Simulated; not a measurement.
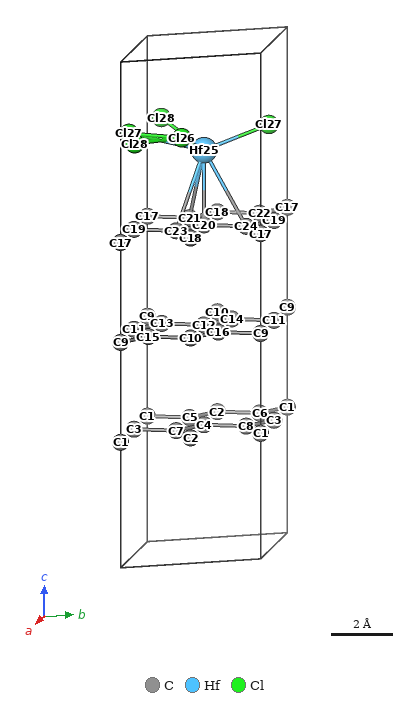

*The starting structure (ball-and-stick view of the cell of the calculation, with the vacuum cut short, seen slightly off an axis; atoms are numbered from 1 in the order of the input). An atom can appear more than once, as a periodic image.*

## Geometry relaxation of HfC24Cl3 (part 1 of 3)

The run: geometry relaxation of HfC24Cl3 (slab, 28 atoms in the cell). Method and program: DFT PBE+D3(BJ), scalar-relativistic, plane waves, PAW, no spin polarisation.

The structure derives from an entry of the Crystallography Open Database. The input holds or restrains some coordinates. Forces given for the steps count only the free coordinates. It belongs to a series of runs on one base structure; here: HfCl3 put at a top C site. Figures and captions count atoms from 1; the log counts them from 0 in places.

**What the program printed**
```
Engine: dft, x86_64-unknown-linux-gnu
Pseudopotentials: kind: paw
Pseudopotential: C, paw, valence charge 4, recommended cutoff 420 eV (normal), C.paw
Pseudopotential: Hf, paw, valence charge 26, recommended cutoff 420 eV (normal), Hf.paw
Pseudopotential: Cl, paw, valence charge 7, recommended cutoff 420 eV (normal), Cl.paw
Functional definition: PBE
  parameter kappa = 0.804
  parameter beta = 0.06672455060314922
  exchange = pbe_x(kappa = kappa, mu = beta*pi^2/3)
  correlation = pbe_c(beta = beta)
Crystal: 28 atoms, lattice volume = 558.524 Å³
Basis set: ecut = 420 eV, 10931 PW (Γ), exchange–correlation on 72×72×360 points (8 copies of the dense FFT grid, shifted against one another)
Bands: 100, of which v1, the nominal top of the filled ones, is band 72 counted from 1 (71 counted from 0)
Symmetry: 3 space group operations
Space group: P3 (ITA 143), of the structure as read, at distance tolerance 8.2e-5 Å
k-points: 8 of 36 (time reversal used)
Non-local potential: C, projectors of the file, l = 0: 2, l = 1: 2, l = 2: 1
Non-local potential: Hf, projectors of the file, l = 0: 3, l = 1: 2, l = 2: 2, l = 3: 3
Non-local potential: Cl, projectors of the file, l = 0: 2, l = 1: 2, l = 2: 2
PAW form: soft (Blöchl's): semilocal exchange-correlation on the pseudo side does not see the compensation charge
PAW one-centre angular grid: C, 110 points (default); XC on 64 Gauss nodes
PAW one-centre angular grid: Hf, 590 points (default); XC on 64 Gauss nodes
PAW one-centre angular grid: Cl, 110 points (default); XC on 64 Gauss nodes
Initial density: superposition of atomic densities (neutral atoms: chi_scale 0, normalization atom), corrected by the library's trained network
Initial wavefunctions: pseudopotential atomic-orbital guess
Functional: x = pbe(κ = 0.804, μ = 0.2195149727645171), c = pbe(β = 0.06672455060314922)
SCF iter   1: F=—  HF=-24978.417681 eV  |F-HF|=—  |Δ(HF+E_count)|=         —  Δρ=1.30e-2  dr2=2.17e1  ethr=1.77e-3  p=-0.069 e·Å  D=-2.24e-2 V/Å  ΔV_dip=0.59 eV  dr2_dipole=9.85e0  V_vac-E_F(+/−)=3.93/3.34 eV  ⟨swp⟩=9.5  Hψ=4313  notcnv=0  defer=81
efield: sawtooth ramp at fractional position 0.9898 (placed from the atoms, in the widest stretch of the axis that holds none; the zero of the levels goes with the place), width 0.0400; the density the first Hamiltonian is built on has a dipole p = -0.069 e·Å; the dipole correction subtracts the counter field D = -2.24e-2 V/Å, which shifts the + side's vacuum level by +0.59 eV against the − side's; the planar-averaged density in the ramp window peaks in size at 3.2e-5 e/Å³
preconditioner: auto → LDOS  [metal: Δε(μ)=0.036 eV  Ē_g=14.407 eV  σ=0.100 eV  W_gap=0.20  n_scr=96 (ndim 8)  ℏωp=18.3 eV  f_vac=0.494  D(μ)=8.04/eV (n_scr^D=42)  β→1.0]
SCF iter   2: F=—  HF=-24977.784414 eV  |F-HF|=—  |Δ(HF+E_count)|=   6.33e-1  Δρ=6.05e-3  dr2=2.80e0  ethr=1.77e-3  p=-0.038 e·Å  D=-1.23e-2 V/Å  ΔV_dip=0.33 eV  dr2_dipole=1.57e0  V_vac-E_F(+/−)=3.47/3.15 eV  ⟨swp⟩=2.1  Hψ=1253  notcnv=0  defer=156
SCF iter   3: F=—  HF=-24977.726733 eV  |F-HF|=—  |Δ(HF+E_count)|=   5.77e-2  Δρ=5.94e-3  dr2=1.29e0  ethr=1.77e-3  p=0.112 e·Å  D=3.63e-2 V/Å  ΔV_dip=-0.96 eV  dr2_dipole=1.78e-1  V_vac-E_F(+/−)=2.59/3.55 eV  ⟨swp⟩=2.4  Hψ=1292  notcnv=0  defer=165
SCF iter   4: F=—  HF=-24977.655029 eV  |F-HF|=—  |Δ(HF+E_count)|=   7.17e-2  Δρ=2.94e-3  dr2=6.22e-1  ethr=9.01e-4  p=0.297 e·Å  D=9.62e-2 V/Å  ΔV_dip=-2.55 eV  dr2_dipole=3.13e-1  V_vac-E_F(+/−)=2.85/5.41 eV  ⟨swp⟩=3.0  Hψ=1284  notcnv=0  defer=168
SCF iter   5: F=—  HF=-24977.507805 eV  |F-HF|=—  |Δ(HF+E_count)|=   1.47e-1  Δρ=1.18e-3  dr2=3.33e-2  ethr=4.35e-4  p=0.146 e·Å  D=4.71e-2 V/Å  ΔV_dip=-1.25 eV  dr2_dipole=3.97e-5  V_vac-E_F(+/−)=3.00/4.25 eV  ⟨swp⟩=2.0  Hψ=1028  notcnv=0  defer=156
SCF iter   6: F=—  HF=-24977.505055 eV  |F-HF|=—  |Δ(HF+E_count)|=   2.75e-3  Δρ=7.05e-4  dr2=4.47e-2  ethr=2.33e-5  p=0.138 e·Å  D=4.48e-2 V/Å  ΔV_dip=-1.19 eV  dr2_dipole=2.15e-2  V_vac-E_F(+/−)=2.98/4.17 eV  ⟨swp⟩=2.1  Hψ=1135  notcnv=0  defer=154
SCF iter   7: F=—  HF=-24977.503695 eV  |F-HF|=—  |Δ(HF+E_count)|=   1.36e-3  Δρ=6.37e-4  dr2=3.22e-2  ethr=2.33e-5  p=0.160 e·Å  D=5.18e-2 V/Å  ΔV_dip=-1.37 eV  dr2_dipole=2.00e-2  V_vac-E_F(+/−)=2.93/4.31 eV  ⟨swp⟩=2.0  Hψ=813  notcnv=0  defer=154
SCF iter   8: F=—  HF=-24977.502336 eV  |F-HF|=—  |Δ(HF+E_count)|=   1.36e-3  Δρ=2.83e-4  dr2=8.87e-3  ethr=2.25e-5  p=0.155 e·Å  D=5.02e-2 V/Å  ΔV_dip=-1.33 eV  dr2_dipole=5.64e-3  V_vac-E_F(+/−)=2.95/4.29 eV  ⟨swp⟩=1.0  Hψ=812  notcnv=0  defer=155
SCF iter   9: F=—  HF=-24977.501418 eV  |F-HF|=—  |Δ(HF+E_count)|=   9.19e-4  Δρ=8.01e-5  dr2=5.09e-4  ethr=6.20e-6  p=0.151 e·Å  D=4.89e-2 V/Å  ΔV_dip=-1.30 eV  dr2_dipole=3.27e-4  V_vac-E_F(+/−)=2.97/4.26 eV  ⟨swp⟩=1.0  Hψ=626  notcnv=0  defer=155
SCF iter  10: F=-24977.501383 eV  HF=-24977.501391 eV  |F-HF|=8.16e-6  |Δ(HF+E_count)|=   2.66e-5  Δρ=4.57e-5  dr2=1.35e-5  ethr=1.57e-8  p=0.150 e·Å  D=4.85e-2 V/Å  ΔV_dip=-1.29 eV  dr2_dipole=2.80e-7  V_vac-E_F(+/−)=2.97/4.26 eV  ⟨swp⟩=39.9  Hψ=11218  notcnv=0
SCF 1 converged in 10 iterations: F = -24977.501383 eV  dr2 = 1.35e-5
  Residual-converged pass: ⟨swp⟩=1.0  Hψ=832  notcnv=0  max |occ|·‖R‖ = 6.8e-9 eV (tolerance 1.0e-8 eV)  dr2=1.35e-5  dr2_onsite=1.91e-7  max |Δocc| = 1.2e-11
  greatest PAW one-centre occupation: 0.998 electrons in one spin orbital (limit 2), on the Hf atom at site 24 (counted from 0), in its partial waves of l = 3
relax step   1: F+E_penalty+E_count = -24977.50138282 eV  Δ(F+E_penalty+E_count) = +0.000e0 eV  max|allowed force component| = 1.794e1 eV/Å  Δτ_max = 0.0000 Å  (10 SCF iters, dr2 threshold 2.25e-5 eV, accepted)
Initial density: handed on by an earlier stage of this run
Initial wavefunctions: those handed on with the density
iter 1 solved again at ethr=9.60e-4 eV; its pass at ethr=3.10e-3 eV (dr2=1.37e0 eV) is discarded
SCF iter   1: F=—  HF=-24985.218248 eV  |F-HF|=—  |Δ(HF+E_count)|=         —  Δρ=9.71e-3  dr2=1.38e0  ethr=9.60e-4  p=0.150 e·Å  D=4.85e-2 V/Å  ΔV_dip=-1.29 eV  dr2_dipole=4.16e-1  V_vac-E_F(+/−)=3.16/4.45 eV  ⟨swp⟩=1.1  Hψ=3720  notcnv=0  defer=120
efield: sawtooth ramp at fractional position 0.9898 (handed on by an earlier solve), width 0.0400; the density the first Hamiltonian is built on has a dipole p = 0.150 e·Å; the dipole correction subtracts the counter field D = 4.85e-2 V/Å, which shifts the + side's vacuum level by -1.29 eV against the − side's; the planar-averaged density in the ramp window peaks in size at 3.5e-7 e/Å³
preconditioner: auto → LDOS  [metal: Δε(μ)=0.079 eV  Ē_g=14.110 eV  σ=0.100 eV  W_gap=0.41  n_scr=96 (ndim 8)  ℏωp=18.3 eV  f_vac=0.493  D(μ)=2.79/eV (n_scr^D=8)  β→1.0]
SCF iter   2: F=—  HF=-24985.376599 eV  |F-HF|=—  |Δ(HF+E_count)|=   1.58e-1  Δρ=1.08e-2  dr2=2.36e0  ethr=9.60e-4  p=-0.108 e·Å  D=-3.50e-2 V/Å  ΔV_dip=0.93 eV  dr2_dipole=6.01e-1  V_vac-E_F(+/−)=4.51/3.58 eV  ⟨swp⟩=3.9  Hψ=1676  notcnv=0  defer=119
SCF iter   3: F=—  HF=-24985.037332 eV  |F-HF|=—  |Δ(HF+E_count)|=   3.39e-1  Δρ=2.03e-3  dr2=9.60e-2  ethr=9.60e-4  p=0.026 e·Å  D=8.55e-3 V/Å  ΔV_dip=-0.23 eV  dr2_dipole=3.62e-2  V_vac-E_F(+/−)=3.91/4.13 eV  ⟨swp⟩=2.5  Hψ=1123  notcnv=0  defer=150
SCF iter   4: F=—  HF=-24985.048125 eV  |F-HF|=—  |Δ(HF+E_count)|=   1.08e-2  Δρ=1.55e-3  dr2=1.55e-1  ethr=6.71e-5  p=0.074 e·Å  D=2.41e-2 V/Å  ΔV_dip=-0.64 eV  dr2_dipole=7.55e-2  V_vac-E_F(+/−)=3.91/4.55 eV  ⟨swp⟩=2.0  Hψ=971  notcnv=0  defer=150
SCF iter   5: F=—  HF=-24985.034396 eV  |F-HF|=—  |Δ(HF+E_count)|=   1.37e-2  Δρ=7.45e-4  dr2=5.97e-2  ethr=6.71e-5  p=0.017 e·Å  D=5.42e-3 V/Å  ΔV_dip=-0.14 eV  dr2_dipole=3.11e-2  V_vac-E_F(+/−)=3.97/4.11 eV  ⟨swp⟩=2.0  Hψ=1037  notcnv=0  defer=145
SCF iter   6: F=—  HF=-24985.029825 eV  |F-HF|=—  |Δ(HF+E_count)|=   4.57e-3  Δρ=2.99e-4  dr2=3.78e-3  ethr=4.17e-5  p=0.034 e·Å  D=1.11e-2 V/Å  ΔV_dip=-0.29 eV  dr2_dipole=1.75e-3  V_vac-E_F(+/−)=3.94/4.24 eV  ⟨swp⟩=1.0  Hψ=634  notcnv=0  defer=145
SCF iter   7: F=—  HF=-24985.029667 eV  |F-HF|=—  |Δ(HF+E_count)|=   1.58e-4  Δρ=1.28e-4  dr2=6.94e-4  ethr=2.64e-6  p=0.039 e·Å  D=1.25e-2 V/Å  ΔV_dip=-0.33 eV  dr2_dipole=2.85e-4  V_vac-E_F(+/−)=3.94/4.27 eV  ⟨swp⟩=2.0  Hψ=785  notcnv=0  defer=145
SCF iter   8: F=—  HF=-24985.029673 eV  |F-HF|=—  |Δ(HF+E_count)|=   5.58e-6  Δρ=7.17e-5  dr2=2.60e-4  ethr=4.85e-7  p=0.037 e·Å  D=1.19e-2 V/Å  ΔV_dip=-0.31 eV  dr2_dipole=1.59e-4  V_vac-E_F(+/−)=3.95/4.26 eV  ⟨swp⟩=1.6  Hψ=661  notcnv=0  defer=145
SCF iter   9: F=—  HF=-24985.029679 eV  |F-HF|=—  |Δ(HF+E_count)|=   5.53e-6  Δρ=5.33e-5  dr2=2.54e-4  ethr=1.82e-7  p=0.037 e·Å  D=1.19e-2 V/Å  ΔV_dip=-0.32 eV  dr2_dipole=1.55e-4  V_vac-E_F(+/−)=3.95/4.26 eV  ⟨swp⟩=1.4  Hψ=681  notcnv=0  defer=145
SCF iter  10: F=-24985.029602 eV  HF=-24985.029672 eV  |F-HF|=6.95e-5  |Δ(HF+E_count)|=   6.67e-6  Δρ=3.05e-5  dr2=4.54e-5  ethr=6.99e-8  p=0.037 e·Å  D=1.21e-2 V/Å  ΔV_dip=-0.32 eV  dr2_dipole=2.77e-5  V_vac-E_F(+/−)=3.94/4.26 eV  ⟨swp⟩=26.8  Hψ=8938  notcnv=0
SCF 2 converged in 10 iterations: F = -24985.029602 eV  dr2 = 4.54e-5
[... from here on the iterations of each SCF are left out, up to the last one ...]
relax step   2: F+E_penalty+E_count = -24985.02960232 eV  Δ(F+E_penalty+E_count) = -7.528e0 eV  max|allowed force component| = 7.492e0 eV/Å  Δτ_max = 0.1997 Å  (10 SCF iters, dr2 threshold 1.00e-4 eV, accepted)
efield: sawtooth ramp at fractional position 0.9898 (handed on by an earlier solve), width 0.0400; the density the first Hamiltonian is built on has a dipole p = 0.037 e·Å; the dipole correction subtracts the counter field D = 1.21e-2 V/Å, which shifts the + side's vacuum level by -0.32 eV against the − side's; the planar-averaged density in the ramp window peaks in size at 2.4e-7 e/Å³
preconditioner: auto → LDOS  [metal: Δε(μ)=0.092 eV  Ē_g=14.291 eV  σ=0.100 eV  W_gap=0.42  n_scr=96 (ndim 8)  ℏωp=18.3 eV  f_vac=0.492  D(μ)=3.79/eV (n_scr^D=8)  β→1.0]
SCF 3 converged in 7 iterations: F = -24987.642922 eV  dr2 = 9.86e-6
relax step   3: F+E_penalty+E_count = -24987.64292192 eV  Δ(F+E_penalty+E_count) = -2.613e0 eV  max|allowed force component| = 2.159e0 eV/Å  Δτ_max = 0.1945 Å  (7 SCF iters, dr2 threshold 1.00e-4 eV, accepted)
efield: sawtooth ramp at fractional position 0.9898 (handed on by an earlier solve), width 0.0400; the density the first Hamiltonian is built on has a dipole p = -0.018 e·Å; the dipole correction subtracts the counter field D = -5.82e-3 V/Å, which shifts the + side's vacuum level by +0.15 eV against the − side's; the planar-averaged density in the ramp window peaks in size at 3.5e-7 e/Å³
preconditioner: auto → LDOS  [metal: Δε(μ)=0.027 eV  Ē_g=14.334 eV  σ=0.100 eV  W_gap=0.15  n_scr=96 (ndim 8)  ℏωp=18.3 eV  f_vac=0.487  D(μ)=4.55/eV (n_scr^D=10)  β→1.0]
SCF 4 converged in 7 iterations: F = -24988.335995 eV  dr2 = 6.14e-6
relax step   4: F+E_penalty+E_count = -24988.33599469 eV  Δ(F+E_penalty+E_count) = -6.931e-1 eV  max|allowed force component| = 4.802e-1 eV/Å  Δτ_max = 0.1946 Å  (7 SCF iters, dr2 threshold 1.00e-4 eV, accepted)
efield: sawtooth ramp at fractional position 0.9898 (handed on by an earlier solve), width 0.0400; the density the first Hamiltonian is built on has a dipole p = -0.058 e·Å; the dipole correction subtracts the counter field D = -1.86e-2 V/Å, which shifts the + side's vacuum level by +0.49 eV against the − side's; the planar-averaged density in the ramp window peaks in size at 4.3e-7 e/Å³
preconditioner: auto → LDOS  [metal: Δε(μ)=0.056 eV  Ē_g=14.315 eV  σ=0.100 eV  W_gap=0.30  n_scr=96 (ndim 8)  ℏωp=18.3 eV  f_vac=0.484  D(μ)=4.56/eV (n_scr^D=10)  β→1.0]
SCF 5 converged in 7 iterations: F = -24988.404584 eV  dr2 = 1.28e-5
relax step   5: F+E_penalty+E_count = -24988.40458405 eV  Δ(F+E_penalty+E_count) = -6.859e-2 eV  max|allowed force component| = 4.581e-1 eV/Å  Δτ_max = 0.0960 Å  (7 SCF iters, dr2 threshold 1.44e-5 eV, accepted)
efield: sawtooth ramp at fractional position 0.9898 (handed on by an earlier solve), width 0.0400; the density the first Hamiltonian is built on has a dipole p = -0.068 e·Å; the dipole correction subtracts the counter field D = -2.21e-2 V/Å, which shifts the + side's vacuum level by +0.59 eV against the − side's; the planar-averaged density in the ramp window peaks in size at 4.3e-7 e/Å³
preconditioner: auto → LDOS  [metal: Δε(μ)=0.064 eV  Ē_g=14.307 eV  σ=0.100 eV  W_gap=0.33  n_scr=96 (ndim 8)  ℏωp=18.3 eV  f_vac=0.483  D(μ)=4.58/eV (n_scr^D=10)  β→1.0]
SCF 6 converged in 7 iterations: F = -24988.414491 eV  dr2 = 3.05e-6
relax step   6: F+E_penalty+E_count = -24988.41449078 eV  Δ(F+E_penalty+E_count) = -9.907e-3 eV  max|allowed force component| = 5.686e-2 eV/Å  Δτ_max = 0.0426 Å  (7 SCF iters, dr2 threshold 1.31e-5 eV, accepted)
SCF iter   1: F=—  HF=-24988.416687 eV  |F-HF|=—  |Δ(HF+E_count)|=         —  Δρ=9.91e-4  dr2=4.38e-3  ethr=5.58e-5  p=-0.052 e·Å  D=-1.67e-2 V/Å  ΔV_dip=0.44 eV  dr2_dipole=8.58e-5  V_vac-E_F(+/−)=4.71/4.26 eV  ⟨swp⟩=2.1  Hψ=1553  notcnv=0  defer=153
efield: sawtooth ramp at fractional position 0.9898 (handed on by an earlier solve), width 0.0400; the density the first Hamiltonian is built on has a dipole p = -0.052 e·Å; the dipole correction subtracts the counter field D = -1.67e-2 V/Å, which shifts the + side's vacuum level by +0.44 eV against the − side's; the planar-averaged density in the ramp window peaks in size at 3.8e-7 e/Å³
preconditioner: auto → LDOS  [metal: Δε(μ)=0.009 eV  Ē_g=14.291 eV  σ=0.100 eV  W_gap=0.05  n_scr=96 (ndim 8)  ℏωp=18.3 eV  f_vac=0.483  D(μ)=4.81/eV (n_scr^D=10)  β→1.0]
SCF iter   2: F=—  HF=-24988.416209 eV  |F-HF|=—  |Δ(HF+E_count)|=   4.78e-4  Δρ=5.41e-4  dr2=4.11e-3  ethr=3.06e-6  p=-0.053 e·Å  D=-1.73e-2 V/Å  ΔV_dip=0.46 eV  dr2_dipole=7.80e-4  V_vac-E_F(+/−)=4.73/4.27 eV  ⟨swp⟩=2.1  Hψ=1448  notcnv=0  defer=159
SCF iter   3: F=—  HF=-24988.415276 eV  |F-HF|=—  |Δ(HF+E_count)|=   9.34e-4  Δρ=1.45e-4  dr2=3.87e-4  ethr=2.87e-6  p=-0.049 e·Å  D=-1.60e-2 V/Å  ΔV_dip=0.42 eV  dr2_dipole=1.16e-5  V_vac-E_F(+/−)=4.69/4.26 eV  ⟨swp⟩=2.0  Hψ=959  notcnv=0  defer=159
SCF iter   4: F=—  HF=-24988.415210 eV  |F-HF|=—  |Δ(HF+E_count)|=   6.52e-5  Δρ=4.52e-5  dr2=4.15e-5  ethr=2.70e-7  p=-0.051 e·Å  D=-1.65e-2 V/Å  ΔV_dip=0.44 eV  dr2_dipole=2.11e-6  V_vac-E_F(+/−)=4.71/4.27 eV  ⟨swp⟩=2.0  Hψ=1132  notcnv=0  defer=159
SCF iter   5: F=—  HF=-24988.414963 eV  |F-HF|=—  |Δ(HF+E_count)|=   2.47e-4  Δρ=1.58e-5  dr2=3.30e-6  ethr=2.90e-8  p=-0.050 e·Å  D=-1.63e-2 V/Å  ΔV_dip=0.43 eV  dr2_dipole=2.86e-7  V_vac-E_F(+/−)=4.70/4.27 eV  ⟨swp⟩=2.0  Hψ=894  notcnv=0  defer=159
SCF iter   6: F=—  HF=-24988.414964 eV  |F-HF|=—  |Δ(HF+E_count)|=   3.05e-7  Δρ=8.20e-6  dr2=1.15e-6  ethr=2.31e-9  p=-0.050 e·Å  D=-1.63e-2 V/Å  ΔV_dip=0.43 eV  dr2_dipole=1.28e-7  V_vac-E_F(+/−)=4.70/4.27 eV  ⟨swp⟩=2.0  Hψ=1146  notcnv=0  defer=159
SCF iter   7: F=—  HF=-24988.414964 eV  |F-HF|=—  |Δ(HF+E_count)|=   1.57e-7  Δρ=3.46e-6  dr2=1.95e-7  ethr=8.03e-10  p=-0.050 e·Å  D=-1.63e-2 V/Å  ΔV_dip=0.43 eV  dr2_dipole=7.53e-9  V_vac-E_F(+/−)=4.70/4.27 eV  ⟨swp⟩=2.0  Hψ=1065  notcnv=0  defer=159
SCF iter   8: F=-24988.414964 eV  HF=-24988.414964 eV  |F-HF|=6.76e-8  |Δ(HF+E_count)|=   3.72e-8  Δρ=1.54e-6  dr2=2.20e-8  ethr=6.99e-11  p=-0.050 e·Å  D=-1.63e-2 V/Å  ΔV_dip=0.43 eV  dr2_dipole=1.15e-9  V_vac-E_F(+/−)=4.70/4.27 eV  ⟨swp⟩=18.2  Hψ=6845  notcnv=0
SCF 7 converged in 8 iterations: F = -24988.414964 eV  dr2 = 2.20e-8
relax step   7: F+E_penalty+E_count = -24988.41496381 eV  Δ(F+E_penalty+E_count) = -4.730e-4 eV  max|allowed force component| = 3.060e-3 eV/Å  Δτ_max = 0.0100 Å  (8 SCF iters, accepted)
```

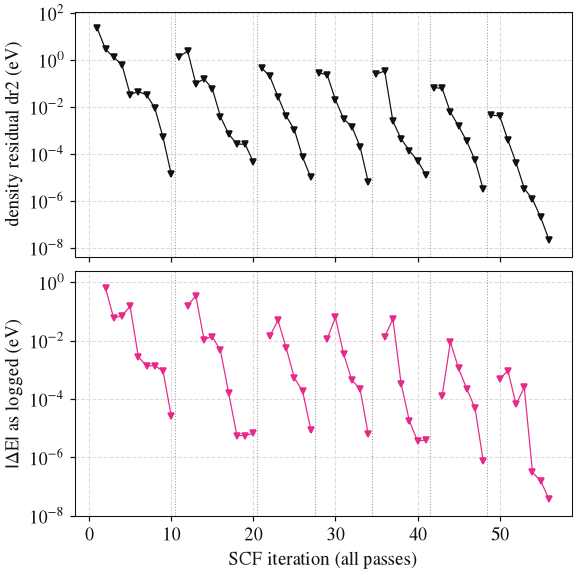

*Convergence of the self-consistent field: density residual dr2 and size of the energy change against the SCF iteration. The dotted lines part the SCF passes of the relaxation: geometry steps, rejected trials and re-solves on a re-selected basis.*

The 7 passes take 7 to 10 iterations each, 56 in all.

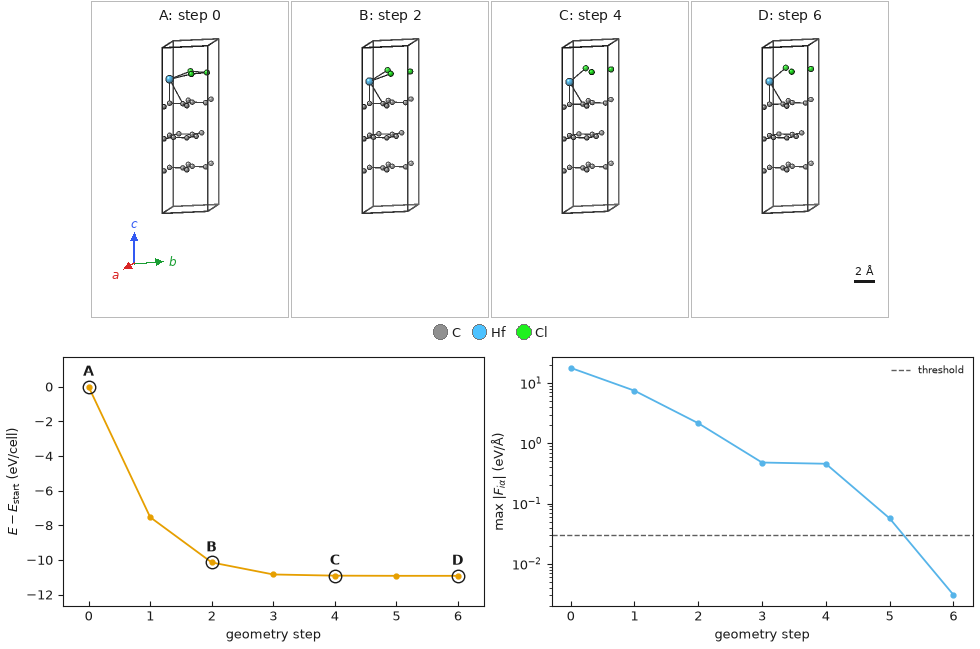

*Frames of the restrained relaxation (ball-and-stick view of the cell of the calculation, with the vacuum cut short (origin shifted), seen slightly off an axis) above the curves, on which the letters mark them (the first geometry is step 0 here and step 1 in the log).*

Run time: the PBE+D3(BJ) relaxation behind this (28 atoms in its input) took 3.1 min on 4 threads of AMD EPYC 7R43 (Zen 3), with a peak memory of 1.6 GiB. Command: `dft run input.yaml --threads 4 --pin off --max-ram 10240MiB --backend cpu --events-out ev --progress --plain --runs-dir out`. The host was shared, so the time is rough. The program was a development build.
